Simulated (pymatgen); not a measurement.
# Which form of V₃CoO₈?

V₃CoO₈ is shown here in two structures: monoclinic Cm with a = 12.276 Å, b = 3.756 Å, c = 6.563 Å and β = 107.1°, and triclinic P1 with a = 5.585 Å, b = 5.592 Å, c = 7.347 Å, α = 89.5°, β = 89.5° and γ = 89.9°; both cells were computed by DFT. Both patterns are computed, not measured: kinematic X-ray intensities for X-rays of 0.4592 Å from 0° to 9°, with the atoms at rest and neutral spherical atoms. Lines under 2 % of the strongest are left out.

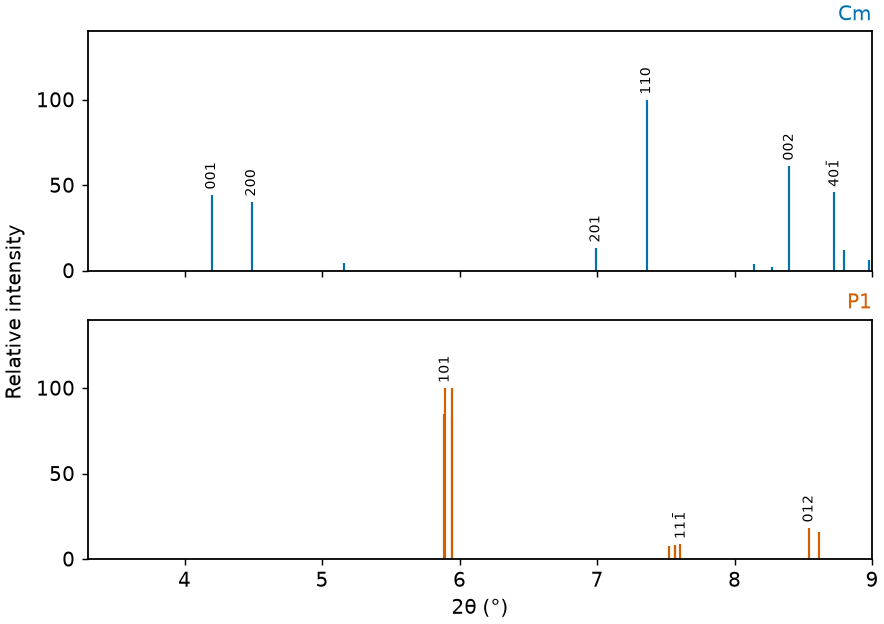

A line at 4.20° (44 %) points to Cm: P1 has none within 0.6° of it. A line at 5.89° (100 %) points to P1: Cm has none within 0.6° of it. The Cm form takes 12.0 Å³ an atom, the P1 form 19.1 Å³. The simulation doesn't tell which of the two is stable.

Measured cost of the runs behind these results (pymatgen, X-ray powder pattern, V3CoO8): 2 runs, 1.6 to 2 s each, on 1 thread of Arm Neoverse V1, shared host.
